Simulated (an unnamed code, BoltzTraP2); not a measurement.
## Band extrema and thermoelectric coefficients of NaHF2

Wanted: the gap, valleys, effective masses and constant-relaxation-time transport of NaHF2.

Program: the unnamed code. Level of theory: DFT PBEsol, scalar-relativistic, plane waves, PAW. Results are calculated unless marked as measured.

## 1. The structure

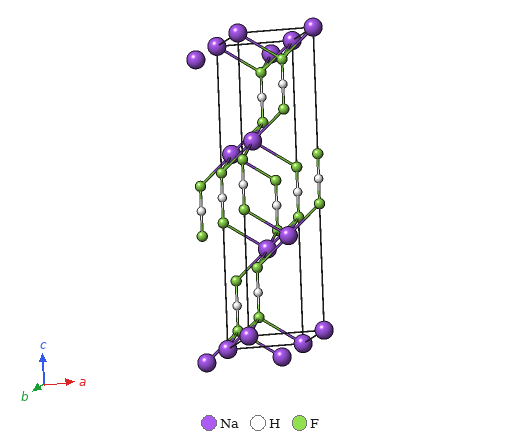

The cell as given, from a free direction (sodium purple, hydrogen white, fluorine green). 1×2×1 cells are drawn. This picture shows the conventional cell, with its axes. Bonds to atoms that aren't drawn are left out. Some periodic images of atoms are drawn too.

As a file:

```cif
data_structure
_symmetry_space_group_name_H-M 'R-3m:H'
_symmetry_Int_Tables_number 166
_cell_length_a 3.4740
_cell_length_b 3.4740
_cell_length_c 13.7500
_cell_angle_alpha 90.000
_cell_angle_beta 90.000
_cell_angle_gamma 120.000
_cell_volume 143.71
loop_
_atom_site_label
_atom_site_type_symbol
_atom_site_symmetry_multiplicity
_atom_site_Wyckoff_symbol
_atom_site_fract_x
_atom_site_fract_y
_atom_site_fract_z
_atom_site_occupancy
Na1 Na 3 a 0.00000 0.00000 0.00000 1
H1 H 3 b 0.33333 0.66667 0.16667 1
F1 F 6 c 0.33333 0.66667 0.08427 1
```

## 2. A first look on a coarse mesh

A coarse mesh with broad smearing shows cheaply whether there is a gap and how far the cell is from rest. The later settings follow from it.

Input file input.yaml:

```yaml
crystal:
  lattice:
    - [1.737, 1.002857, 4.583333]
    - [-1.737, 1.002857, 4.583333]
    - [0.0, -2.005715, 4.583333]
  atoms:
    - { symbol: Na, position: [1.0, 0.0, 0.0] }
    - { symbol: H, position: [0.5, 0.5, 0.5] }
    - { symbol: F, position: [0.4176, 0.4176, 0.4176] }
    - { symbol: F, position: [0.5824, 0.5824, 0.5824] }
kpoints:
  mp_grid: { grid: [6, 6, 6] }
hamiltonian:
  xc: pbesol
scf:
  occupations: { method: gaussian, width: 0.1 }
output:
  forces: true
  stress: true
  eigenvalues: true
```

Run with:

```
dft run input.yaml --threads 2 --pin off --max-ram 5120MiB --backend cpu --events-out ev --progress --plain --runs-dir out
```

Numbers of over 12 decimals in the logs are rounded to 6 here.

What it wrote:

```text
basis.fft_grid_basis auto: the FFT boxes are laid along the combinations [[1, 0, -1], [0, 1, -1], [0, 0, 1]] of the cell's own vectors, 3.474, 3.474 and 5.003 Å long. The dense box has 24×24×36 points. Along the cell's own vectors, as sized, it would have 36×36×36, 2.25 times as many. Of the 12 symmetry operations that the crystal satisfies within crystal.symmetry.tolerance (time reversal apart; of a slab, those that [...]
Engine: dft, aarch64-unknown-linux-gnu
Pseudopotentials: kind: paw
Pseudopotential: Na, paw, valence charge 9, recommended cutoff 420 eV (normal), Na.paw
Pseudopotential: H, paw, valence charge 1, recommended cutoff 420 eV (normal), H.paw
Pseudopotential: F, paw, valence charge 7, recommended cutoff 420 eV (normal), F.paw
Functional definition: PBEsol
  exchange = pbesol_x
  correlation = pbesol_c
Crystal: 4 atoms, lattice volume = 47.904 Å³
Basis set: ecut = 420 eV, 957 PW (Γ), FFT grids on a1−a3, a2−a3, a3, exchange–correlation on 48×48×72 points (8 copies of the dense FFT grid, shifted against one another)
Bands: 16, of which v1, the nominal top of the filled ones, is band 12 counted from 1 (11 counted from 0)
Symmetry: 12 space group operations
Space group: R-3m (ITA 166), of the structure as read, at distance tolerance 3.6e-5 Å
k-points: 32 of 216
Non-local potential: Na, projectors of the file, l = 0: 3, l = 1: 2, l = 2: 1
Non-local potential: H, projectors of the file, l = 0: 2, l = 1: 1
Non-local potential: F, projectors of the file, l = 0: 2, l = 1: 2, l = 2: 1
PAW form: soft (Blöchl's): semilocal exchange-correlation on the pseudo side does not see the compensation charge
PAW frozen core: Na, regenerated for the run's functional, and the local potential with it (the file was generated under x = pbe(κ = 0.804, μ = 0.219515), c = pbe(β = 0.066725))
PAW frozen core: F, regenerated for the run's functional, and the local potential with it (the file was generated under x = pbe(κ = 0.804, μ = 0.219515), c = pbe(β = 0.066725))
PAW one-centre angular grid: Na, 110 points (default); XC on 64 Gauss nodes
PAW one-centre angular grid: H, 110 points (default); XC on 64 Gauss nodes
PAW one-centre angular grid: F, 110 points (default); XC on 64 Gauss nodes
Initial density: superposition of atomic densities (neutral atoms: chi_scale 0, normalization atom), corrected by the library's trained network
Initial wavefunctions: pseudopotential atomic-orbital guess
Functional: x = pbesol(κ = 0.804, μ = 0.123457), c = pbesol(β = 0.046)
SCF iter   1: F=—  HF=-3095.910741 eV  |F-HF|=—  |Δ(HF+E_count)|=         —  Δρ=9.41e-3  dr2=2.26e-2  ethr=1.77e-3  ⟨swp⟩=5.0  Hψ=2677  notcnv=0
preconditioner: auto → none  [insulator: Δε(μ)=6.772 eV  Ē_g=22.323 eV  σ=0.100 eV  W_gap=1.00  n_scr=14 (ndim 8)  ℏωp=25.2 eV  f_vac=0.263  D(μ)=0.00/eV (n_scr^D=0)  ε∞_Penn≈2.3]
SCF iter   2: F=—  HF=-3095.904867 eV  |F-HF|=—  |Δ(HF+E_count)|=   5.87e-3  Δρ=3.29e-3  dr2=2.83e-3  ethr=9.41e-5  ⟨swp⟩=2.0  Hψ=1222  notcnv=0
SCF iter   3: F=—  HF=-3095.904074 eV  |F-HF|=—  |Δ(HF+E_count)|=   7.93e-4  Δρ=6.62e-4  dr2=5.88e-5  ethr=1.18e-5  ⟨swp⟩=2.0  Hψ=817  notcnv=0
SCF iter   4: F=—  HF=-3095.904187 eV  |F-HF|=—  |Δ(HF+E_count)|=   1.13e-4  Δρ=1.59e-4  dr2=2.87e-6  ethr=2.45e-7  ⟨swp⟩=3.0  Hψ=990  notcnv=0
iter 5 did not close the SCF: its close was put off for the readings that it lacked (scf_convergence_deferred on its scf_iter line)
SCF iter   5: F=-3095.904201 eV  HF=-3095.904200 eV  |F-HF|=2.32e-7  |Δ(HF+E_count)|=   1.36e-5  Δρ=1.97e-5  dr2=5.95e-8  ethr=1.20e-8  ⟨swp⟩=2.0  Hψ=860  notcnv=0
SCF iter   6: F=-3095.904201 eV  HF=-3095.904201 eV  |F-HF|=2.15e-9  |Δ(HF+E_count)|=   2.52e-7  Δρ=2.42e-6  dr2=1.63e-9  ethr=2.48e-10  ⟨swp⟩=3.0  Hψ=2041  notcnv=0
SCF 1 converged in 6 iterations: F = -3095.904201 eV  dr2 = 1.63e-9
  greatest PAW one-centre occupation: 0.999 electrons in one spin orbital (limit 2), on the Na atom at site 0 (counted from 0), in its partial waves of l = 0
SCF converged after 6 iterations
Free energy (F): -3095.904201 eV
Harris-Foulkes:  -3095.904201 eV  (|F-HF|=2.15e-9)
Internal energy: -3095.904201 eV  (E = F + TS)
E sigma→0 (E₀):  -3095.904201 eV
Fermi energy:    1.696052 eV
--- Per-component energies (eV) ---
  E_band       = -339.347620
  E_kinetic    = 547.694859
  E_local      = -2671.888410  (includes V_loc(G=0)·N_el)
  E_nonlocal   = 265.243969
  E_hartree    = 977.747967
  E_xc         = -204.861723
  E_vxc        = -264.391099  (∫ρ·V_xc dr)
  E_paw        = -641.562416  (= ΣΔE_a)
  E_vpaw       = -171.505372  (= ΣTr[D̂ρ^β])
  E_aug_tail   = 0.003243  (compensation charges beyond the density's cutoff)
  E_ewald      = -1368.421269
  E_core_change = 0.139579  (= ΣΔE_core)
  E_smearing   = -0.000000  (= −TS)
  E_closure    = 0.000000  (closes the sum)
  Σ components = -3095.904201   (vs F -3095.904201, Δ=0.00e0)
--- Forces (eV/Å), atoms counted from 1 ---
  atom   1  Na     0.00000000    -0.00000000     0.00000000
  atom   2  H      0.00000000    -0.00000000     0.00000000
  atom   3  F     -0.00000000     0.00000001    -0.28011083
  atom   4  F      0.00000000    -0.00000001     0.28011083
  max |Σ_I F_I| component: 5.55e-17 eV/Å
--- Stress (GPa, compression-positive) ---
       -0.075830       0.000000      -0.000000
        0.000000      -0.075830      -0.000000
        0.000000      -0.000000       1.677831
  P = ⅓ Tr σ = 0.5087 GPa (5.087 kbar)
--- Band table (eV; the first three rows and the last of 32) ---
  k-point 0: bands = [... 8 lower, -2.2798, -1.9893, -1.9893, -1.9171, 5.1519, 11.4444, 12.6013, 15.9489]
  k-point 1: bands = [... 8 lower, -2.3207, -2.1293, -2.0124, -1.8961, 5.8715, 11.6105, 12.9372, 14.9133]
  k-point 2: bands = [... 8 lower, -2.4018, -2.2561, -2.0583, -2.0063, 7.5793, 11.5466, 12.9766, 13.6538]
  k-point 31: bands = [... 8 lower, -2.4876, -2.4876, -1.7608, -1.7608, 6.9174, 7.9929, 14.7003, 17.4127]
```

Run time: 1.8 s. Hardware: 2 threads of Arm Neoverse N1, shared host; peak memory 0.28 GiB.

Numbers from this step:

```yaml
free_energy: -3095.9042 eV
pressure: 0.5087 GPa
energy_per_atom: -773.9761 eV
volume_per_atom: 11.98 Å³
vbm_k: -0.5, -0.5, -0.5
cbm_k: 0, 0, 0
gap_on_the_ground_state_mesh: 6.913 eV
direct_gap_on_the_ground_state_mesh: 7.069 eV
```

Force by atom:

```
atom  x (eV/Å)  y (eV/Å)  z (eV/Å)   size
 Na1     0.000     0.000     0.000  0.000
  H2     0.000     0.000     0.000  0.000
  F3     0.000     0.000    -0.280  0.280
  F4     0.000     0.000     0.280  0.280
```

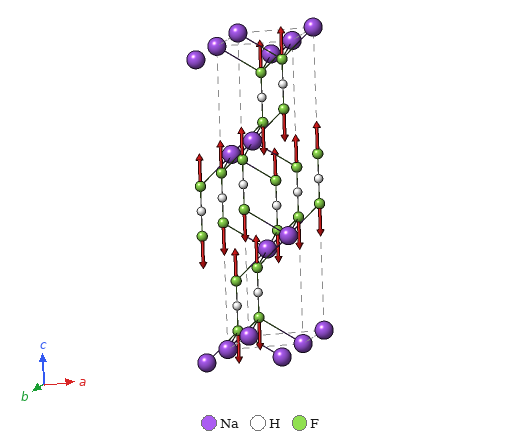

Force as arrows, the longest 0.280 eV/Å. Bonds to atoms that aren't drawn are left out. 1×2×1 conventional cells are drawn. Some periodic images of atoms are drawn too.

The cell starts near rest (0.5 GPa), and the mesh shows a gap of 6.91 eV.

## 3. Relaxation

Gaps and masses hang on the geometry, which is therefore relaxed at this level first.

input.yaml, the sections that differ from step 2:

```yaml
kpoints:
  mp_grid: { grid: [9, 9, 9] }
scf:
  occupations: { method: gaussian, width: 0.02 }
output:
  forces: true
  stress: true
  eigenvalues: true
  write_density: true
  write_potential: true
  elf: true
  volumetric_format: npy
relax:
  adjacent_minimum: "off"
  f_tol: 0.005
  max_steps: 80
  cell: { stress_tol: 0.05 }
# crystal, hamiltonian: as in step 2
```

What it wrote:

```text
[...]
Crystal: 4 atoms, lattice volume = 47.904 Å³
Basis set: ecut = 420 eV, 957 PW (Γ), FFT grids on a1−a2, a2, −a2+a3, exchange–correlation on 48×72×48 points (8 copies of the dense FFT grid, shifted against one another)
Bands: 16, of which v1, the nominal top of the filled ones, is band 12 counted from 1 (11 counted from 0)
Symmetry: 12 space group operations
[...]
k-points: 85 of 729
[...]
SCF iter   1: F=—  HF=-3095.910414 eV  |F-HF|=—  |Δ(HF+E_count)|=         —  Δρ=9.36e-3  dr2=2.25e-2  ethr=1.77e-3  ⟨swp⟩=6.0  Hψ=6607  notcnv=0
[...]
SCF iter   6: F=-3095.904422 eV  HF=-3095.904422 eV  |F-HF|=6.97e-9  |Δ(HF+E_count)|=   2.84e-7  Δρ=3.50e-6  dr2=3.12e-9  ethr=3.15e-10  ⟨swp⟩=6.0  Hψ=7986  notcnv=0
SCF 1 converged in 6 iterations: F = -3095.904422 eV  dr2 = 3.12e-9
[...]
relax step   1: F+E_penalty+E_count = -3095.90442206 eV  Δ(F+E_penalty+E_count) = +0.000e0 eV  max|allowed force component| = 2.801e-1 eV/Å  Δτ_max = 0.0000 Å  P = +0.515 GPa  Ω = 47.904 Å³  (6 SCF iters, dr2 threshold 1.00e-7 eV, accepted)
Crystal: 4 atoms, lattice volume = 47.956 Å³
[...]
iter 1 solved again at ethr=6.43e-7 eV; its pass at ethr=3.10e-3 eV (dr2=1.54e-4 eV) is discarded
[...]
SCF iter   4: F=-3095.906374 eV  HF=-3095.906374 eV  |F-HF|=7.61e-9  |Δ(HF+E_count)|=   1.02e-6  Δρ=1.36e-5  dr2=2.29e-8  ethr=1.67e-9  ⟨swp⟩=7.2  Hψ=8991  notcnv=0
SCF 2 converged in 4 iterations: F = -3095.906374 eV  dr2 = 2.29e-8
relax step   2: F+E_penalty+E_count = -3095.90637405 eV  Δ(F+E_penalty+E_count) = -1.952e-3 eV  max|allowed force component| = 1.099e-1 eV/Å  Δτ_max = 0.0055 Å  P = +0.169 GPa  Ω = 47.956 Å³  energy of the carried Pulay correction = -1.847e-4 eV  (4 SCF iters, dr2 threshold 4.00e-7 eV, accepted)
Crystal: 4 atoms, lattice volume = 47.953 Å³
[...]
SCF iter   4: F=-3095.906788 eV  HF=-3095.906788 eV  |F-HF|=4.87e-8  |Δ(HF+E_count)|=   4.19e-7  Δρ=8.41e-5  dr2=3.93e-7  ethr=1.67e-9  ⟨swp⟩=9.0  Hψ=9378  notcnv=0
SCF 3 converged in 4 iterations: F = -3095.906788 eV  dr2 = 3.93e-7
relax step   3: F+E_penalty+E_count = -3095.90678785 eV  Δ(F+E_penalty+E_count) = -4.138e-4 eV  max|allowed force component| = 4.020e-3 eV/Å  Δτ_max = 0.0034 Å  P = -0.019 GPa  Ω = 47.953 Å³  energy of the carried Pulay correction = -1.728e-4 eV  (4 SCF iters, dr2 threshold 4.00e-7 eV, accepted)
[...]
relax step   4: F+E_penalty+E_count = -3095.90698102 eV  Δ(F+E_penalty+E_count) = -1.932e-4 eV  max|allowed force component| = 4.113e-3 eV/Å  Δτ_max = 0.0000 Å  P = -0.015 GPa  Ω = 47.953 Å³  stress off target by 8.32e-2 GPa  SCF on the basis re-selected at this cell (its energy is not comparable with the rows above)  (5 SCF iters)
[...]
relax step   5: F+E_penalty+E_count = -3095.90697380 eV  Δ(F+E_penalty+E_count) = +7.225e-6 eV  max|allowed force component| = 4.734e-4 eV/Å  Δτ_max = 0.0011 Å  P = -0.003 GPa  Ω = 47.951 Å³  energy of the carried Pulay correction = -3.342e-5 eV  (4 SCF iters, dr2 threshold 1.73e-8 eV, accepted)
[...]
SCF iter   5: F=-3095.906993 eV  HF=-3095.906993 eV  |F-HF|=4.07e-10  |Δ(HF+E_count)|=   3.49e-9  Δρ=2.27e-7  dr2=8.04e-12  ethr=1.00e-12  ⟨swp⟩=5.9  Hψ=5642  notcnv=0
SCF 6 converged in 5 iterations: F = -3095.906993 eV  dr2 = 8.04e-12
relax step   6: F+E_penalty+E_count = -3095.90699264 eV  Δ(F+E_penalty+E_count) = -1.884e-5 eV  max|allowed force component| = 6.001e-4 eV/Å  Δτ_max = 0.0000 Å  P = -0.001 GPa  Ω = 47.951 Å³  stress off target by 3.79e-2 GPa  SCF on the basis re-selected at this cell (its energy is not comparable with the rows above)  (5 SCF iters)
[...]
SCF converged after 5 iterations
Free energy (F): -3095.906993 eV
[...]
Internal energy: -3095.906993 eV  (E = F + TS)
E sigma→0 (E₀):  -3095.906993 eV
Fermi energy:    1.675563 eV
[...]
--- Forces (eV/Å), atoms counted from 1 ---
  atom   1  Na    -0.00000000     0.00000000    -0.00000000
  atom   2  H      0.00000000     0.00000000     0.00000000
  atom   3  F      0.00000000     0.00000000    -0.00060005
  atom   4  F     -0.00000000    -0.00000000     0.00060005
  max |Σ_I F_I| component: 1.16e-18 eV/Å
--- Stress (GPa, compression-positive) ---
        0.017539       0.000000      -0.000000
        0.000000       0.017539       0.000000
       -0.000000       0.000000      -0.037856
  P = ⅓ Tr σ = -0.0009 GPa (-0.009 kbar)
--- Band table (eV; the first three rows and the last of 85) ---
  k-point 0: bands = [... 8 lower, -2.2721, -2.0106, -2.0106, -1.9377, 5.1294, 11.4401, 12.6752, 15.6672]
  k-point 1: bands = [... 8 lower, -2.2909, -2.0946, -2.0212, -1.9070, 5.4607, 11.5296, 12.8162, 15.4692]
  k-point 2: bands = [... 8 lower, -2.3388, -2.2020, -2.0484, -1.9351, 6.3414, 11.7134, 13.2061, 14.0364]
  k-point 84: bands = [... 8 lower, -2.5645, -2.5005, -1.8357, -1.7919, 7.1203, 8.2808, 14.2985, 15.7495]
--- Relaxed structure (4 steps of the walk, 4 accepted, 2 SCFs on fresh bases) ---
  F+E_penalty+E_count = -3095.90699264 eV   max|allowed force component| = 6.001e-4 eV/Å   (the final SCF, on the basis selected at the relaxed cell)
  cell:  # Å, volume = 47.9511 Å³
    - [1.738510, 1.003729, 4.579871]
    - [-1.738510, 1.003729, 4.579871]
    - [0, -2.007459, 4.579871]
  atoms:
    - { symbol: Na, position: [1.0, 0.0, 0.0] }
    - { symbol: H, position: [0.500000, 0.500000, 0.5] }
    - { symbol: F, position: [0.416875, 0.416875, 0.416875] }
    - { symbol: F, position: [0.583125, 0.583125, 0.583125] }
```

Wall time 18 s (2 threads); peak memory 0.36 GiB.

The steps of the relaxation:

```
step  energy less that of the first step (eV)  largest force component (eV/Å)  pressure (GPa)  volume (Å³)
   1                                   0.0000                          0.2801            0.51        47.90
   2                                  -0.0020                          0.1099            0.17        47.96
   3                                  -0.0024                          0.0040           -0.02        47.95
  4*                                  -0.0026                          0.0041           -0.02        47.95
   5                                  -0.0026                          0.0005            0.00        47.95
  6*                                  -0.0026                          0.0006            0.00        47.95
```

Relaxation steps marked * repeat the geometry before them on a plane-wave basis chosen anew for their cell, so energy and pressure can jump there.

The run keeps the 12 symmetry operations that it works with, so distortions that break them were not tested.

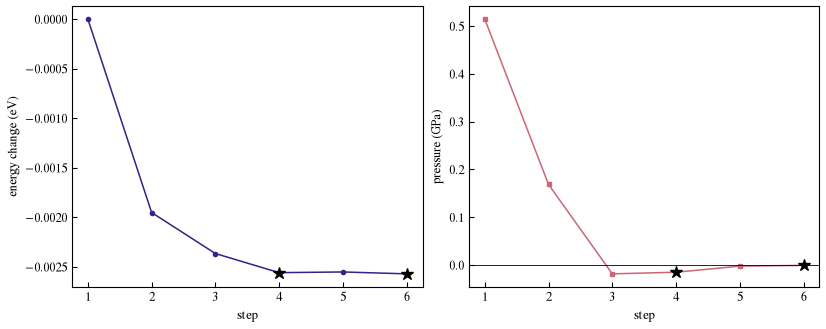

Energy and pressure along the relaxation. Stars mark steps on a basis chosen anew.

```
conventional cell, symmetrised  before   after  change
                         a (Å)   3.474   3.477  +0.1 %
                         b (Å)   3.474   3.477  +0.1 %
                         c (Å)  13.750  13.740  -0.1 %
              volume (Å³/atom)   11.98   11.99  +0.1 %
```

This step gave:

```yaml
free_energy: -3095.9070 eV
pressure: -9.26e-4 GPa
energy_per_atom: -773.9767 eV
volume_per_atom: 11.99 Å³
vbm_k: 0.4444, 0.4444, 0.4444
gap_on_the_ground_state_mesh: 6.908 eV
direct_gap_on_the_ground_state_mesh: 7.067 eV
```

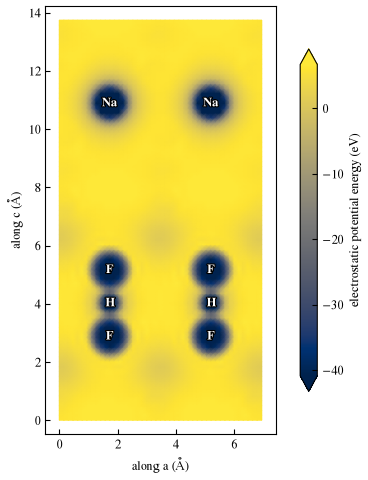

Electrostatic potential energy in the ac plane of the conventional cell at fractional y = 0.000, with atoms of Na and H and F within 0.2 Å of it. With pseudopotentials it is smooth inside the atoms' cores, unlike the true potential. The map starts off the cell's origin, so that atoms lie inside it.

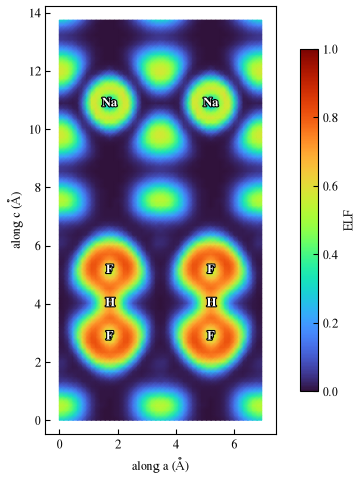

ELF in the ac plane of the conventional cell at fractional y = 0.000, with atoms of Na and H and F within 0.2 Å of it. It is the smooth field of the valence electrons, not physical close to the nuclei. The map starts off the cell's origin, so that atoms lie inside it.

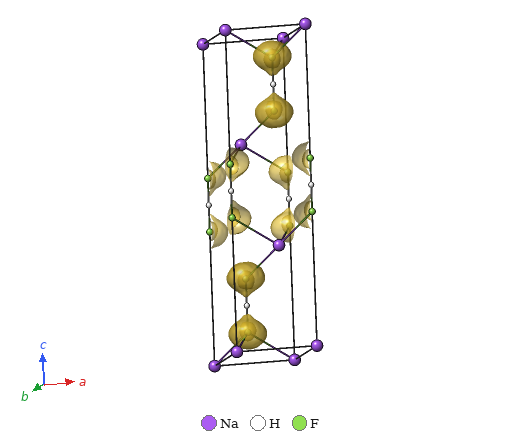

Surface of ELF = 0.74. Bonds to atoms that aren't drawn are left out.

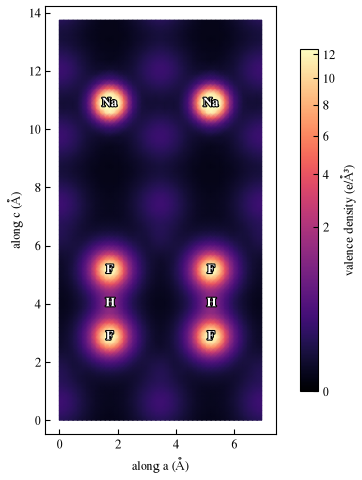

Valence density in the ac plane of the conventional cell at fractional y = 0.000, with atoms of Na and H and F within 0.2 Å of it. It is the smooth field of the valence electrons, not physical close to the nuclei. The map starts off the cell's origin, so that atoms lie inside it. The colour scale is stretched toward low values.

## 4. Tight relaxation

The runs that follow take small differences, which need a base closer to rest than an ordinary relaxation gives.

Input file input.yaml:

```yaml
crystal:
  lattice:
    - [1.7385101019, 1.0037291088, 4.5798708014]
    - [-1.7385101019, 1.0037291088, 4.5798708014]
    - [0.0, -2.0074587171, 4.5798706919]
  atoms:
    - { symbol: Na, position: [1.0, 0.0, 0.0] }
    - { symbol: H, position: [0.5, 0.5, 0.5] }
    - { symbol: F, position: [0.4168751171, 0.4168751171, 0.4168751171] }
    - { symbol: F, position: [0.5831248829, 0.5831248829, 0.5831248829] }
kpoints:
  mp_grid: { grid: [9, 9, 9] }
hamiltonian:
  xc: pbesol
scf:
  occupations: { method: fixed }
output:
  forces: true
  stress: true
  eigenvalues: true
relax:
  adjacent_minimum: "off"
  f_tol: 0.001
  max_steps: 60
  cell: { stress_tol: 0.01 }
```

What it wrote:

```text
[...]
Crystal: 4 atoms, lattice volume = 47.951 Å³
Basis set: ecut = 420 eV, 957 PW (Γ), FFT grids on a1−a3, a2−a3, a3, exchange–correlation on 48×48×72 points (8 copies of the dense FFT grid, shifted against one another)
Bands: 16, of which v1, the nominal top of the filled ones, is band 12 counted from 1 (11 counted from 0)
Symmetry: 12 space group operations
[...]
--- Relaxed structure (3 steps of the walk, 3 accepted, 1 SCFs on fresh bases) ---
[...]
cell:  # Å, volume = 47.9626 Å³
    - [1.739325, 1.004200, 4.576678]
    - [-1.739325, 1.004200, 4.576678]
    - [0, -2.008400, 4.576678]
  atoms:
    - { symbol: Na, position: [1.000000, 0.0, 5.551115123125783e-17] }
    - { symbol: H, position: [0.500000, 0.500000, 0.500000] }
    - { symbol: F, position: [0.416821, 0.416821, 0.416821] }
    - { symbol: F, position: [0.583179, 0.583179, 0.583179] }
[key lines of the parts left out:]
SCF converged after 6 iterations
Free energy (F): -3095.907041 eV
Fermi energy:    -1.779907 eV
P = ⅓ Tr σ = 0.0045 GPa (0.045 kbar)
```

Run time: 11 s. Hardware: 2 threads; peak memory 0.35 GiB.

Relaxation path:

```
step  energy less that of the first step (eV)  largest force component (eV/Å)  pressure (GPa)  volume (Å³)
   1                                   0.0000                          0.0006            0.00        47.95
   2                                   0.0000                          0.0001            0.00        47.96
   3                                   0.0001                          0.0003            0.00        47.96
  4*                                   0.0000                          0.0002            0.00        47.96
```

Relaxation steps marked * repeat the geometry before them on a plane-wave basis chosen anew for their cell, so energy and pressure can jump there.

The run keeps the 12 symmetry operations that it works with, so distortions that break them were not tested.

```
conventional cell, symmetrised  before   after  change
                         a (Å)   3.477   3.479  +0.0 %
                         b (Å)   3.477   3.479  +0.0 %
                         c (Å)  13.740  13.730  -0.1 %
              volume (Å³/atom)   11.99   11.99  +0.0 %
```

This step gave:

- pressure: 0.004549 GPa
- energy per atom: -773.9768 eV
- gap on the ground-state mesh: 6.907 eV
- direct gap on the ground-state mesh: 7.065 eV

The cell grew by 0.0 % in volume.

[end of part 1 of 4]

[Launcher and loader lines and one remark on files are left out of these logs.]

[Logs are printed without paths, hosts, clocks, repeated set-up lines and the standing remarks that a program may print on its own settings, such as how far it seeks lower states.]

[Hosts, paths, dates, database ids (printed as entryN), source tags and the programs' standing remarks are cut or masked in the printed files.]
